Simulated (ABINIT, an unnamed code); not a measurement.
# CsCaH3 (Pm-3m): the gap against temperature, part 3 of 5

Aim: how phonons shift the band gap of CsCaH3 (Pm-3m), at zero temperature and above.

ABINIT 10.8.3; DFT LDA, scalar-relativistic, plane waves, PseudoDojo norm-conserving pseudopotentials.

So far, highest frequency (cm⁻¹): step 9 (dispersion) 1299. The relaxed cell has a = 4.467 Å (conventional setting).

### 10. Sums over the zone

Sums over the zone need many more wavevectors than were solved, so the interpolation is sampled on a dense mesh.

The input, anaddb.abi:

```
ddb_filepath "all_DDB"
output_file "anaddb.abo"
outdata_prefix "anaddb"
ifcflag 1
ngqpt 2 2 2
nqshft 1
q1shft 0.0 0.0 0.0
asr 1
chneut 1
dipdip 1
dipquad 0
quadquad 0
prtdos 2
ng2qpt 10 10 10
dosdeltae 4.5563e-06
ntemper 11
temperinc 100.0
tempermin 0.0
```

Run with:

```
> OMP_NUM_THREADS=1 anaddb anaddb.abi > anaddb.log
```

Numbers of over 12 decimals in the logs are rounded to 6 here.

anaddb.abo, the main output file:

```text
-outvars_anaddb: echo values of input variables ----------------------

 Flags :
     ifcflag         1
 Miscellaneous information :
         asr         1
 Interatomic Force Constants Inputs :
      dipdip         1
     dipquad         0
    quadquad         0
      ifcana         0
      ifcout         0
 Description of grid 1 :
        brav         1
       ngqpt         2         2         2
      nqshft         1
      q1shft
                     0.00000000E+00  0.00000000E+00  0.00000000E+00
 Phonon DOS information :
   dosdeltae  4.55630000E-06
    dossmear  4.55633525E-06
 Description of grid 2 (Fourier interp. or BZ sampling):
      ng2qpt        10        10        10
      ngrids         4
      q2shft         0.00000000E+00  0.00000000E+00  0.00000000E+00

================================================================================

 read the DDB information and perform some checks

  ==== Info on the Cryst% object ====
 Real(R)+Recip(G) space primitive vectors, cartesian coordinates (Bohr,Bohr^-1):
 R(1)=  8.4412406  0.0000000  0.0000000  G(1)=  0.1184660  0.0000000  0.0000000
 R(2)=  0.0000000  8.4412406  0.0000000  G(2)=  0.0000000  0.1184660  0.0000000
 R(3)=  0.0000000  0.0000000  8.4412406  G(3)=  0.0000000  0.0000000  0.1184660
 Unit cell volume ucvol=  6.0147673E+02 bohr^3
 Angles (23,13,12)=  9.00000000E+01  9.00000000E+01  9.00000000E+01 degrees
 Time-reversal symmetry is present
 Reduced atomic positions [iatom, xred, symbol]:
    1)    0.0000000  0.0000000  0.0000000  Cs
    2)    0.5000000  0.5000000  0.5000000  Ca
    3)    0.5000000  0.0000000  0.5000000   H
    4)    0.0000000  0.5000000  0.5000000   H
    5)    0.5000000  0.5000000  0.0000000   H

 DDB file with 4 blocks has been read.

================================================================================

 Dielectric Tensor and Effective Charges

 anaddb : Zero the imaginary part of the Dynamical Matrix at Gamma,
   and impose the ASR on the effective charges

 The violation of the charge neutrality conditions
 by the effective charges is as follows :
    atom        electric field
 displacement     direction
       1               1       -0.019327        0.000000
       1               2        0.000000        0.000000
       1               3        0.000000        0.000000
       2               1        0.000000        0.000000
       2               2       -0.019327        0.000000
       2               3        0.000000        0.000000
       3               1        0.000000        0.000000
       3               2        0.000000        0.000000
       3               3       -0.019327        0.000000

 Effective charge tensors after
 imposition of the charge neutrality (if requested by user),
 and eventual restriction to some part :
   atom    displacement
         1         1    1.097832E+00    0.000000E+00    0.000000E+00
         1         2    0.000000E+00    1.097832E+00    0.000000E+00
         1         3    0.000000E+00    0.000000E+00    1.097832E+00
         2         1    1.933727E+00    0.000000E+00    0.000000E+00
         2         2    0.000000E+00    1.933727E+00    0.000000E+00
         2         3    0.000000E+00    0.000000E+00    1.933727E+00
         3         1   -9.670103E-01    0.000000E+00    0.000000E+00
         3         2    0.000000E+00   -1.097539E+00    0.000000E+00
         3         3    0.000000E+00    0.000000E+00   -9.670103E-01
         4         1   -1.097539E+00    0.000000E+00    0.000000E+00
         4         2    0.000000E+00   -9.670103E-01    0.000000E+00
         4         3    0.000000E+00    0.000000E+00   -9.670103E-01
         5         1   -9.670103E-01    0.000000E+00    0.000000E+00
         5         2    0.000000E+00   -9.670103E-01    0.000000E+00
         5         3    0.000000E+00    0.000000E+00   -1.097539E+00
 Now, the imaginary part of the dynamical matrix is zeroed

================================================================================

 Calculation of the interatomic forces

       Homogeneous q point set in the B.Z.
 Grid q points  :        8
  1)   0.00000000E+00  0.00000000E+00  0.00000000E+00
  2)   5.00000000E-01  0.00000000E+00  0.00000000E+00
  3)   0.00000000E+00  5.00000000E-01  0.00000000E+00
  4)   5.00000000E-01  5.00000000E-01  0.00000000E+00
  5)   0.00000000E+00  0.00000000E+00  5.00000000E-01
  6)   5.00000000E-01  0.00000000E+00  5.00000000E-01
  7)   0.00000000E+00  5.00000000E-01  5.00000000E-01
  8)   5.00000000E-01  5.00000000E-01  5.00000000E-01

 The interatomic forces have been obtained

================================================================================

 Calculation of phonon density of states

 Average speed of sound partial sums:     0.1262080485E-02 (at units)
-                                   =           2.7610 [km/s]

 Debye frequency from partial sums:     0.5827707724E-03 (Ha)
-                                 =     0.3834447480E+01 (THz)
-Debye temperature from partial sums:     0.1840244551E+03 (K)

 Average speed of sound:     0.1356861962E-02 (at units)
-                      =           2.9684 [km/s]

 Debye frequency from DOS:     0.6265365031E-03 (Ha)
-                        =     0.4122412155E+01 (THz)
-Debye temperature from DOS:     0.1978445798E+03 (K)

-
```

Read from the output:

| Quantity | Value |
| --- | --- |
| share of modes beyond 3i cm⁻¹ on the dense interpolated mesh | 0 |
| zero-point energy per atom | 90.24 meV |
| heat capacity at 300 K | 16.40 J/(mol atoms K) |
| vibrational entropy at 300 K | 21.16 J/(mol atoms K) |

The phonon density of states has structure finer than the step of the table below, so its rows give means over 50 cm⁻¹, whole bins alone (the curve runs from -30 to 1329 cm⁻¹). Peaks (cm⁻¹: height): 60.0: 0.159, 123.0: 0.0505, 195.0: 0.0561, 483.0: 0.0417, 690.0: 0.0355, 1113.0: 0.105.

Tetrahedra. Phonon density of states against wavenumber; means over each step:

```tsv
wavenumber (cm⁻¹)	phonon density of states (1/cm⁻¹/cell)
0	4.0e-4
50	0.0565
100	0.0125
150	0.0269
200	0.0240
250	0
300	0
350	3.3e-5
400	0.0117
450	0.0345
500	0.0289
550	0.0199
600	0.00535
650	0.00414
700	0.0154
750	0
800	0
850	0
900	0
950	0
1000	0
1050	0
1100	0.0275
1150	0.0133
1200	0.00312
1250	0.0141
1300	0.00270
```

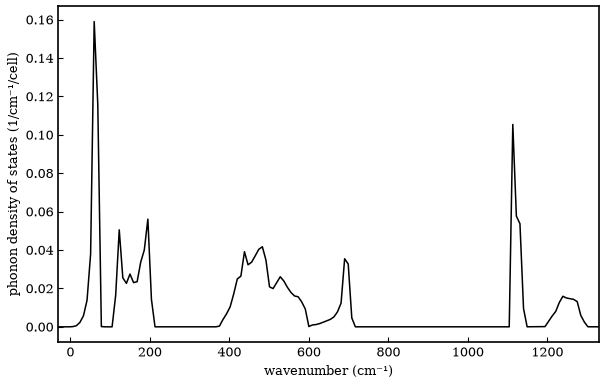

Phonon density of states, plotted against wavenumber.

Harmonic thermodynamic functions per atom, summed over the density of states scaled to three modes an atom; melting is ignored. Thermodynamic functions:

```tsv
T (K)	F_vib (meV/atom)	S (J/mol-atom/K)	C_V (J/mol-atom/K)
0	90.24	0	0
50	89.67	3.257	5.07
100	86.74	7.897	8.364
200	74.62	15.2	13.05
300	55.68	21.16	16.4
400	31.06	26.21	18.69
500	1.58	30.57	20.27
600	-32.11	34.37	21.37
700	-69.5	37.72	22.14
800	-110.2	40.72	22.7
900	-153.8	43.41	23.12
1000	-200.1	45.87	23.43
```

At 300 K the heat capacity has reached 66 % of the Dulong-Petit value.

### 11. Modes with the sum rule

anaddb reads the merged derivatives, imposes the acoustic sum rule and charge neutrality, and adds the LO-TO term along chosen directions.

The input, anaddb.abi:

```
ddb_filepath "gamma_DDB"
output_file "anaddb.abo"
outdata_prefix "anaddb"
asr 1
chneut 1
enunit 2
eivec 1
nph1l 1
qph1l 0.0 0.0 0.0 1.0
dieflag 1
nph2l 3
qph2l 
    1.0 0.0 0.0 0.0
    0.0 0.0 1.0 0.0
    1.0 1.0 1.0 0.0
```

The input, mrgddb.in:

```
gamma_DDB
merged
2
dfpt_gammao_DS2_DDB
gso_DDB
```

Run with:

```
> mrgddb < mrgddb.in > mrgddb.log
> OMP_NUM_THREADS=1 anaddb anaddb.abi > anaddb.log
```

anaddb.abo, the main output file:

```text
[banners, grids, parts of the stress and lines that vanish by symmetry left out]
-outvars_anaddb: echo values of input variables ----------------------

 Flags :
[...]
Dielectric Tensor and Effective Charges
[...]
Effective charge tensors after
[...]
Phonon wavevector (reduced coordinates) :  0.00000  0.00000  0.00000
 Phonon energies in Hartree :
[...]
Phonon energies in meV     :
-  0.000000E+00  0.000000E+00  0.000000E+00  1.454550E+01  1.454550E+01
-  1.454550E+01  5.359542E+01  5.359542E+01  5.359542E+01  5.711692E+01
-  5.711692E+01  5.711692E+01  1.376552E+02  1.376552E+02  1.376552E+02
 Phonon frequencies in cm-1    :
-  0.000000E+00  0.000000E+00  0.000000E+00  1.173174E+02  1.173174E+02
-  1.173174E+02  4.322762E+02  4.322762E+02  4.322762E+02  4.606790E+02
-  4.606790E+02  4.606790E+02  1.110264E+03  1.110264E+03  1.110264E+03
 Phonon frequencies in Thz     :
-  0.000000E+00  0.000000E+00  0.000000E+00  3.517087E+00  3.517087E+00
-  3.517087E+00  1.295931E+01  1.295931E+01  1.295931E+01  1.381081E+01
-  1.381081E+01  1.381081E+01  3.328488E+01  3.328488E+01  3.328488E+01
 Phonon energies in Kelvin  :
-  0.000000E+00  0.000000E+00  0.000000E+00  1.687935E+02  1.687935E+02
-  1.687935E+02  6.219490E+02  6.219490E+02  6.219490E+02  6.628143E+02
-  6.628143E+02  6.628143E+02  1.597422E+03  1.597422E+03  1.597422E+03
[...]
-  1  0.00000000E+00  0.00000000E+00  1.76544691E-03
-     0.00000000E+00  0.00000000E+00  0.00000000E+00
-  2  0.00000000E+00  0.00000000E+00  1.76544710E-03
-     0.00000000E+00  0.00000000E+00  0.00000000E+00
-  3  0.00000000E+00  0.00000000E+00  1.76544612E-03
-     0.00000000E+00  0.00000000E+00  0.00000000E+00
-  4  0.00000000E+00  0.00000000E+00  1.76544612E-03
-     0.00000000E+00  0.00000000E+00  0.00000000E+00
-  5  0.00000000E+00  0.00000000E+00  1.76544700E-03
-     0.00000000E+00  0.00000000E+00  0.00000000E+00
[...]
-  1  0.00000000E+00  1.76544691E-03  0.00000000E+00
-     0.00000000E+00  0.00000000E+00  0.00000000E+00
-  2  0.00000000E+00  1.76544710E-03  0.00000000E+00
-     0.00000000E+00  0.00000000E+00  0.00000000E+00
-  3  0.00000000E+00  1.76544700E-03  0.00000000E+00
-     0.00000000E+00  0.00000000E+00  0.00000000E+00
-  4  0.00000000E+00  1.76544612E-03  0.00000000E+00
-     0.00000000E+00  0.00000000E+00  0.00000000E+00
-  5  0.00000000E+00  1.76544612E-03  0.00000000E+00
-     0.00000000E+00  0.00000000E+00  0.00000000E+00
[...]
-  1  1.76544691E-03  0.00000000E+00  0.00000000E+00
-     0.00000000E+00  0.00000000E+00  0.00000000E+00
-  2  1.76544710E-03  0.00000000E+00  0.00000000E+00
-     0.00000000E+00  0.00000000E+00  0.00000000E+00
-  3  1.76544612E-03  0.00000000E+00  0.00000000E+00
-     0.00000000E+00  0.00000000E+00  0.00000000E+00
-  4  1.76544700E-03  0.00000000E+00  0.00000000E+00
-     0.00000000E+00  0.00000000E+00  0.00000000E+00
[...]
-  5  1.20179201E-03  0.00000000E+00  0.00000000E+00
-     0.00000000E+00  0.00000000E+00  0.00000000E+00
[...]
-     1          0.000000    -0.000000     0.000000     0.000000
-     2          0.000000     0.000000     0.000000     0.000000
[...]
-   1     Real    0.0000E+00  0.0000E+00  0.0000E+00  0.0000E+00  0.0000E+00  0.0000E+00  0.0000E+00
[...]
-   2     Real    0.0000E+00  0.0000E+00  0.0000E+00  0.0000E+00  0.0000E+00  0.0000E+00  0.0000E+00
[...]
-   3     Real    0.0000E+00  0.0000E+00  0.0000E+00  0.0000E+00  0.0000E+00  0.0000E+00  0.0000E+00
[...]
-   4     Real    0.0000E+00  0.0000E+00  1.5501E-06  0.0000E+00 -6.3816E-13 -3.0875E-12  1.5501E-06
[...]
-   5     Real    0.0000E+00  1.5501E-06  0.0000E+00  7.6950E-11  0.0000E+00  3.0875E-12  1.5501E-06
[...]
-   6     Real    1.5501E-06  0.0000E+00  0.0000E+00 -7.6950E-11  6.3800E-13  0.0000E+00  1.5501E-06
[...]
-   7     Real    0.0000E+00  0.0000E+00  0.0000E+00  0.0000E+00  0.0000E+00  0.0000E+00  0.0000E+00
[...]
-   8     Real    0.0000E+00  0.0000E+00  0.0000E+00  0.0000E+00  0.0000E+00  0.0000E+00  0.0000E+00
[...]
-   9     Real    0.0000E+00  0.0000E+00  0.0000E+00  0.0000E+00  0.0000E+00  0.0000E+00  0.0000E+00
[...]
-  10     Real    0.0000E+00  1.8878E-14  1.1550E-03  0.0000E+00 -1.7786E-09 -4.6694E-09  1.1550E-03
[...]
-  11     Real    3.6760E-11  1.1550E-03  1.8881E-14  2.0605E-07  8.3310E-13  4.6697E-09  1.1550E-03
[...]
-  12     Real    1.1550E-03  3.6760E-11  0.0000E+00 -2.0605E-07  1.7777E-09 -3.1715E-13  1.1550E-03
[...]
-  13     Real    0.0000E+00  0.0000E+00  5.7315E-04  0.0000E+00  0.0000E+00  0.0000E+00  5.7315E-04
[...]
-  14     Real    7.8555E-14  5.7315E-04  0.0000E+00 -6.7100E-09  0.0000E+00  0.0000E+00  5.7315E-04
[...]
-  15     Real    5.7315E-04  7.8555E-14  0.0000E+00  6.7100E-09  0.0000E+00  0.0000E+00  5.7315E-04
[...]
Phonon at Gamma, with non-analyticity in the
[...]
Phonon energies in Hartree :
[...]
Phonon energies in meV     :
[...]
Phonon frequencies in cm-1    :
[...]
Phonon frequencies in Thz     :
[...]
Phonon energies in Kelvin  :
[...]
-  1.697267E+02  6.219490E+02  6.219490E+02  6.219490E+02  6.628143E+02
-  6.628143E+02  9.790215E+02  1.597422E+03  1.597422E+03  1.720150E+03
[...]
-  1  0.00000000E+00  0.00000000E+00 -1.76544691E-03
-     0.00000000E+00  0.00000000E+00  0.00000000E+00
-  2  0.00000000E+00  0.00000000E+00 -1.76544710E-03
-     0.00000000E+00  0.00000000E+00  0.00000000E+00
-  3  0.00000000E+00  0.00000000E+00 -1.76544612E-03
-     0.00000000E+00  0.00000000E+00  0.00000000E+00
-  4  0.00000000E+00  0.00000000E+00 -1.76544612E-03
-     0.00000000E+00  0.00000000E+00  0.00000000E+00
-  5  0.00000000E+00  0.00000000E+00 -1.76544700E-03
-     0.00000000E+00  0.00000000E+00  0.00000000E+00
[...]
Phonon at Gamma, with non-analyticity in the
[...]
Phonon energies in Hartree :
[...]
Phonon energies in meV     :
-  0.000000E+00  0.000000E+00  0.000000E+00  1.454550E+01  1.454550E+01
-  1.462591E+01  5.359542E+01  5.359542E+01  5.359542E+01  5.711692E+01
-  5.711692E+01  8.436554E+01  1.376552E+02  1.376552E+02  1.482310E+02
 Phonon frequencies in cm-1    :
-  0.000000E+00  0.000000E+00  0.000000E+00  1.173174E+02  1.173174E+02
[...]
Phonon frequencies in Thz     :
[...]
Phonon energies in Kelvin  :
[...]
Phonon at Gamma, with non-analyticity in the
[...]
Phonon energies in Hartree :
[...]
Phonon energies in meV     :
[...]
Phonon frequencies in cm-1    :
[...]
Phonon frequencies in Thz     :
[...]
Phonon energies in Kelvin  :
[...]
-  1.697267E+02  6.219490E+02  6.219490E+02  6.219490E+02  6.628143E+02
-  6.628143E+02  9.790215E+02  1.597422E+03  1.597422E+03  1.720150E+03
[...]
-  4 -1.83578777E-02 -6.67787131E-04 -2.88759853E-04
-     0.00000000E+00  0.00000000E+00  0.00000000E+00
-  5  9.56546983E-04 -6.67787131E-04  5.54182718E-03
-     0.00000000E+00  0.00000000E+00  0.00000000E+00
[...]
Direction                     Dielectric constant
[...]
0.00000   0.00000   1.00000      9.94668884
   1.00000   1.00000   1.00000      9.94668884
-
```

This step gave:

- mean static dielectric constant: 9.947
- highest mode moved by the LO-TO term: 1196 cm⁻¹

No LO-TO term; unit eigenvectors of the mass-weighted matrix, from anaddb's displacements. The modes at Γ (shares of kinetic energy by element, %):

```tsv
mode	frequency (cm⁻¹)	symmetry	Cs %	Ca %	H %
1	0.0	acoustic	76	23	2
2	0.0	acoustic	76	23	2
3	0.0	acoustic	76	23	2
4	117.3	T1u	24	73	2
5	117.3	T1u	24	73	2
6	117.3	T1u	24	73	2
7	432.3	T2u	0	0	100
8	432.3	T2u	0	0	100
9	432.3	T2u	0	0	100
10	460.7	T1u	0	2	98
11	460.7	T1u	0	2	98
12	460.7	T1u	0	2	98
13	1110.3	T1u	0	2	98
14	1110.3	T1u	0	2	98
15	1110.3	T1u	0	2	98
```

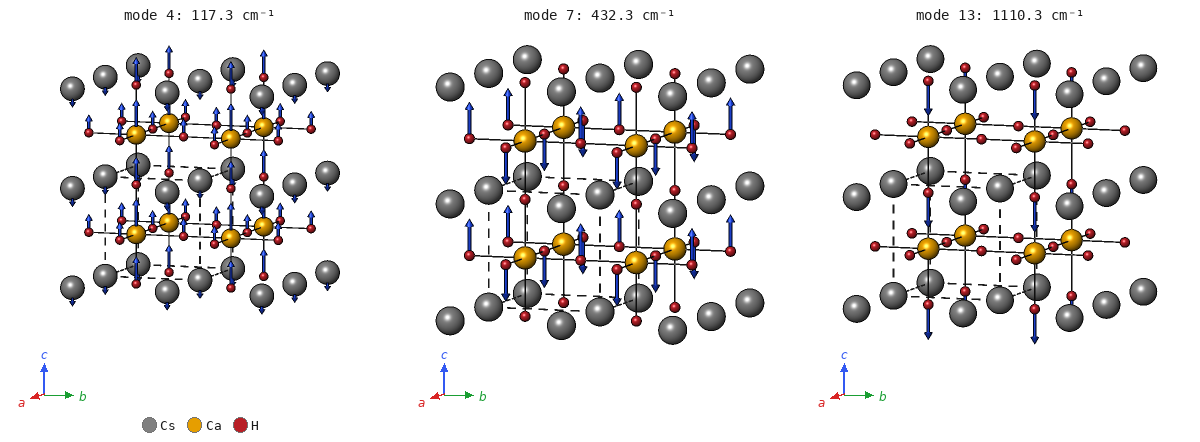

Displacement patterns of modes 4, 7 and 13 at Γ; arrows are exaggerated. 2×2×2 cells are drawn. Some periodic images of atoms are drawn too.

Trace of the oscillator strength, degenerate modes summed. Lines of the infrared spectrum (strongest = 100):

```tsv
position (cm⁻¹)	lines merged	IR intensity, relative
117	3	0.1
432	3	0.0
461	3	100
1110	3	50
```

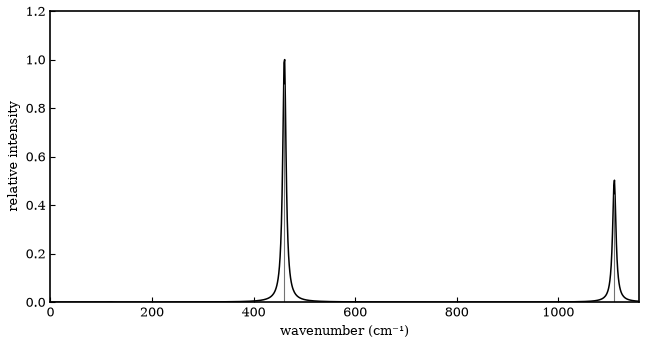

The infrared spectrum, broadened with Lorentzians of width 8 cm⁻¹; bars mark the lines.

Static dielectric tensor (ions relaxed, fixed cell):

```
9.95 0.00 0.00
0.00 9.95 0.00
0.00 0.00 9.95
```

### 12. Levels on a dense mesh

The self-energy needs states at k+q for every q of the fine mesh, and a few empty bands; the higher ones come from a Sternheimer equation.

The input, nscf.abi:

```
# bands on a dense mesh
iscf -2
getden_filepath "gso_DEN"
tolwfr 1.0d-16
nbdbuf 2
prtwf 1

# basis, mesh and filling
ecut 31.0
ngkpt 8 8 8
nshiftk 1
shiftk 0.0 0.0 0.0
istwfk *1
occopt 1
nband 19
nstep 100
diemac 9.0
prtebands 0
prtgsr 0
useylm 1

# cell and atoms
acell 8.441240568 8.441240568 8.441240568
rprim 
    1.0 0.0 0.0
    0.0 1.0 0.0
    0.0 0.0 1.0
ntypat 3
znucl 55 20 1
natom 5
typat 1 2 3 3 3
xred 
    0.0 0.0 0.0
    0.5 0.5 0.5
    0.5 0.0 0.5
    0.0 0.5 0.5
    0.5 0.5 0.0
pp_dirpath "./pseudo"
pseudos "Cs.upf, Ca.upf, H.upf"
```

Run with:

```
> OMP_NUM_THREADS=1 mpirun -n 4 abinit nscf.abi > nscf.log
```

nscf.abo, the main output file:

```text
[banners, grids, parts of the stress and lines that vanish by symmetry left out]
- input  file    -> nscf.abi
- output file    -> nscf.abo
- root for input  files -> nscfi
[...]
Symmetries : space group Pm -3 m (#221); Bravais cP (primitive cubic)
[...]
mpw =        4985          nfft =       91125          nkpt =          35
[...]
== DATASET  1 ==================================================================
[...]
cutoff_energies: {ecut:  31.0, pawecutdg:  -1.0, }
[...]
-outvars: echo values of variables after computation
            acell      8.4412405680E+00  8.4412405680E+00  8.4412405680E+00 Bohr
================================================================================
```

(Continued in part 4 of 5.)

[Host names and launcher messages were left out of these logs when they were recorded.]

[Logs are printed without paths, hosts, clocks, repeated set-up lines and the standing remarks that a program may print on its own settings, such as how far it seeks lower states.]

[Hosts, paths, dates, database ids (printed as entryN), source tags and the programs' standing remarks are cut or masked in the printed files.]
